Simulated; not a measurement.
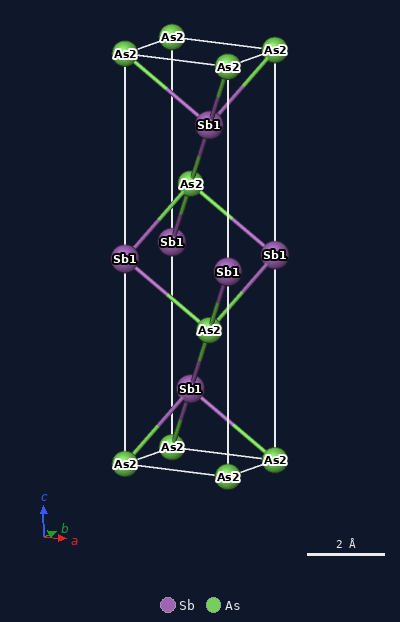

Figure 1. The input geometry (ball-and-stick view of the cell 3 times as large as that of the calculation, set on its symmetry axes, seen slightly off an axis; atoms are numbered from 1 in the order of the input). An atom can appear more than once, as a periodic image. Near neighbours in the periodic cell (some may lie outside the picture): Sb has 6 As at 2.94 Å; As has 6 Sb at 2.94 Å.

Single-point calculation of SbAs

The run: single-point calculation of SbAs (R-3m, 2 atoms in the cell). Method and program: DFT PBEsol, scalar-relativistic, plane waves, PAW, no spin polarisation.

The structure derives from an entry of the Crystallography Open Database. It belongs to a series of runs on one base structure; here: the database's cell and atoms. Figures and captions count atoms from 1; the log counts them from 0 in places.

## Input file
```yaml
crystal:
  lattice:
    - [2.0127488605, 1.1620610964, 3.61233]
    - [-2.0127488605, 1.1620610964, 3.61233]
    - [0.0, -2.3241221929, 3.61233]
  atoms:
    - { symbol: Sb, position: [0.5, 0.5, 0.5] }
    - { symbol: As, position: [0.0, 0.0, 0.0] }
basis:
  ecutwfc: 420
kpoints:
  mp_grid: { grid: [12, 12, 12] }
hamiltonian:
  xc: pbesol
scf:
  occupations: { method: gaussian, width: 0.1 }
output:
  forces: true
  stress: true
  eigenvalues: true
  populations: true
```

Hardware: 1 thread of Arm Neoverse V2, 24 GiB of memory available, shared host.

Run as:
```bash
dft run input.yaml --threads 1 --pin off --max-ram 2560MiB --backend cpu --events-out ev --progress --plain --runs-dir out
```

## The program's output
```
Engine: dft, aarch64-unknown-linux-gnu
Pseudopotentials: kind: paw
Pseudopotential: Sb, paw, valence charge 15, recommended cutoff 420 eV (normal), Sb.paw
Pseudopotential: As, paw, valence charge 15, recommended cutoff 420 eV (normal), As.paw
Functional definition: PBEsol
  exchange = pbesol_x
  correlation = pbesol_c
Crystal: 2 atoms, lattice volume = 50.694 Å³
Basis set: ecut = 420 eV, 1003 PW (Γ), exchange–correlation on 60×60×60 points (8 copies of the dense FFT grid, shifted against one another)
Bands: 19, of which v1, the nominal top of the filled ones, is band 15 counted from 1 (14 counted from 0)
Symmetry: 12 space group operations
Space group: R-3m (ITA 166), of the structure as read, at distance tolerance 3.7e-5 Å
k-points: 189 of 1728
Non-local potential: Sb, projectors of the file, l = 0: 2, l = 1: 2, l = 2: 2, l = 3: 2
Non-local potential: As, projectors of the file, l = 0: 2, l = 1: 2, l = 2: 3, l = 3: 1
PAW form: soft (Blöchl's): semilocal exchange-correlation on the pseudo side does not see the compensation charge
PAW frozen core: Sb, regenerated for the run's functional, and the local potential with it (the file was generated under x = pbe(κ = 0.804, μ = 0.2195149727645171), c = pbe(β = 0.06672455060314922))
PAW frozen core: As, regenerated for the run's functional, and the local potential with it (the file was generated under x = pbe(κ = 0.804, μ = 0.2195149727645171), c = pbe(β = 0.06672455060314922))
PAW one-centre angular grid: Sb, 590 points (default); XC on 64 Gauss nodes
PAW one-centre angular grid: As, 590 points (default); XC on 64 Gauss nodes
Initial density: superposition of atomic densities (neutral atoms: chi_scale 0, normalization atom), corrected by the library's trained network
Initial wavefunctions: pseudopotential atomic-orbital guess
Functional: x = pbesol(κ = 0.804, μ = 0.12345679012345678), c = pbesol(β = 0.046)
SCF iter   1: F=—  HF=-11220.981768 eV  |F-HF|=—  |Δ(HF+E_count)|=         —  Δρ=2.66e-3  dr2=6.44e-3  ethr=1.77e-3  ⟨swp⟩=5.7  Hψ=17426  notcnv=0
preconditioner: auto → Kerker (q_TF=auto, 2.500 Å⁻¹)  [metal: Δε(μ)=0.014 eV  Ē_g=9.170 eV  σ=0.100 eV  W_gap=0.08  n_scr=14 (ndim 8)  ℏωp=16.5 eV  f_vac=0.001  D(μ)=0.81/eV (n_scr^D=0)]
SCF iter   2: F=—  HF=-11220.979032 eV  |F-HF|=—  |Δ(HF+E_count)|=   2.74e-3  Δρ=1.46e-3  dr2=1.25e-3  ethr=2.15e-5  ⟨swp⟩=2.7  Hψ=7992  notcnv=0
SCF iter   3: F=—  HF=-11220.978722 eV  |F-HF|=—  |Δ(HF+E_count)|=   3.09e-4  Δρ=4.16e-4  dr2=1.42e-4  ethr=4.16e-6  ⟨swp⟩=2.0  Hψ=4542  notcnv=0
SCF iter   4: F=—  HF=-11220.978712 eV  |F-HF|=—  |Δ(HF+E_count)|=   1.02e-5  Δρ=2.02e-4  dr2=2.36e-5  ethr=4.74e-7  ⟨swp⟩=2.0  Hψ=4144  notcnv=0
SCF iter   5: F=—  HF=-11220.978715 eV  |F-HF|=—  |Δ(HF+E_count)|=   3.35e-6  Δρ=6.23e-5  dr2=2.63e-6  ethr=7.87e-8  ⟨swp⟩=2.5  Hψ=5414  notcnv=0
SCF iter   6: F=—  HF=-11220.978715 eV  |F-HF|=—  |Δ(HF+E_count)|=   4.23e-8  Δρ=3.31e-5  dr2=3.03e-7  ethr=8.78e-9  ⟨swp⟩=2.0  Hψ=6427  notcnv=0
SCF iter   7: F=-11220.978715 eV  HF=-11220.978715 eV  |F-HF|=7.69e-9  |Δ(HF+E_count)|=   3.94e-7  Δρ=6.56e-6  dr2=1.68e-8  ethr=3.33e-10  ⟨swp⟩=5.8  Hψ=17094  notcnv=0
SCF 1 converged in 7 iterations: F = -11220.978715 eV  dr2 = 1.68e-8
  greatest PAW one-centre occupation: 0.999 electrons in one spin orbital (limit 2), on the As atom at site 1 (counted from 0), in its partial waves of l = 2
```

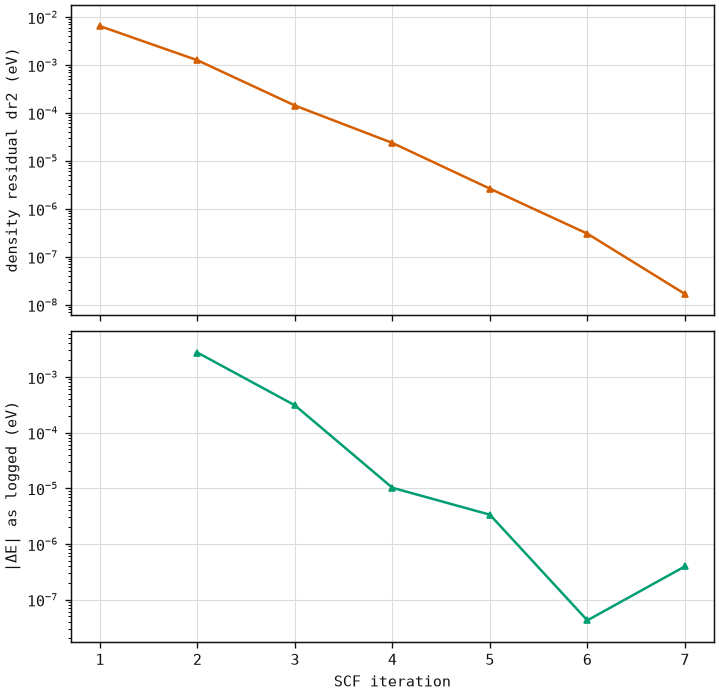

Figure 2. Convergence of the self-consistent field: density residual dr2 and size of the energy change against the SCF iteration. The residual falls at every step.

```
SCF converged after 7 iterations
Free energy (F): -11220.978715 eV
Harris-Foulkes:  -11220.978715 eV  (|F-HF|=7.69e-9)
Internal energy: -11220.974639 eV  (E = F + TS)
E sigma→0 (E₀):  -11220.976677 eV
Entropy (-TS):   -0.004077 eV (-2.038 meV/atom)
Fermi energy:    10.149930 eV
--- Per-component energies (eV) ---
  E_band       = -398.938351
  E_kinetic    = 308.478968
  E_local      = -3207.925280  (includes V_loc(G=0)·N_el)
  E_nonlocal   = -304.874165
  E_hartree    = 1620.833877
  E_xc         = -215.698466
  E_vxc        = -175.179560  (∫ρ·V_xc dr)
  E_paw        = -6291.533055  (= ΣΔE_a)
  E_vpaw       = -261.108698  (= ΣTr[D̂ρ^β])
  E_aug_tail   = 0.000007  (compensation charges beyond the density's cutoff)
  E_ewald      = -3131.554809
  E_core_change = 1.298286  (= ΣΔE_core)
  E_smearing   = -0.004077  (= −TS)
  E_closure    = -0.000000  (closes the sum)
  Σ components = -11220.978715   (vs F -11220.978715, Δ=0.00e0)
--- Forces (eV/Å), atoms counted from 1 ---
  atom   1  Sb     0.00000000    -0.00000000     0.00000000
  atom   2  As    -0.00000000     0.00000000     0.00000000
  max |Σ_I F_I| component: 1.74e-29 eV/Å
--- Stress (GPa, compression-positive) ---
       -2.923739      -0.000000      -0.000000
        0.000000      -2.923739       0.000000
       -0.000000       0.000000      -6.462132
  P = ⅓ Tr σ = -4.1032 GPa (-41.032 kbar)
--- Band table (eV; the first three rows and the last of 189) ---
  k-point 0: bands = ["-25.5297", "-25.5263", "-25.5263", "-25.5071", "-25.5071", "-18.9876", "-18.9836", "-18.9836", "-18.9821", "-18.9821", "-3.2088", "4.9709", "7.7147", "8.8986", "8.8986", "13.7068", "13.7068", "14.1369", "14.9028"]
  k-point 1: bands = ["-25.5297", "-25.5263", "-25.5263", "-25.5071", "-25.5070", "-18.9872", "-18.9838", "-18.9836", "-18.9821", "-18.9818", "-3.1253", "4.6696", "7.7956", "8.8946", "8.9477", "13.3225", "13.3362", "13.7202", "15.1363"]
  k-point 2: bands = ["-25.5295", "-25.5262", "-25.5262", "-25.5071", "-25.5068", "-18.9867", "-18.9841", "-18.9841", "-18.9821", "-18.9803", "-2.8766", "3.9166", "7.9429", "8.8966", "9.0924", "12.4599", "12.5506", "12.9230", "15.5671"]
  k-point 188: bands = ["-25.5293", "-25.5255", "-25.5255", "-25.5069", "-25.5069", "-18.9866", "-18.9866", "-18.9855", "-18.9789", "-18.9789", "-1.0891", "-0.0720", "9.6860", "9.6860", "10.4987", "10.4987", "10.5674", "11.3858", "18.6870"]
--- Löwdin populations: 2 sites ---
  site symbol       q [e]
     0     Sb     14.6625
     1     As     15.2642
  spilling = 0.002443 (of n_electrons = 30.000000)
```

## File populations.tsv
```
# site	symbol	l	j	q
# orbitals = lowdin
# n_electrons = 30.000000
# spilling = 0.002443
0	Sb	0_5S	-	1.816537
0	Sb	1_5P	-	2.847875
0	Sb	2_4D	-	9.998073
1	As	0_4S	-	1.821649
1	As	1_4P	-	3.443199
1	As	2_3D	-	9.999365
```

## Key numbers

```tsv
quantity	value
outcome	converged
space group (tolerance 0.01 Å)	R-3m (166)
electrons treated	30
free energy	−11220.9787 eV
Fermi energy	10.150 eV
gap on the k-point mesh	none (metallic)
pressure	−4.10 GPa
largest force (length of the vector)	under 0.001 eV/Å
wall time	10 s
peak memory	0.42 GiB
```
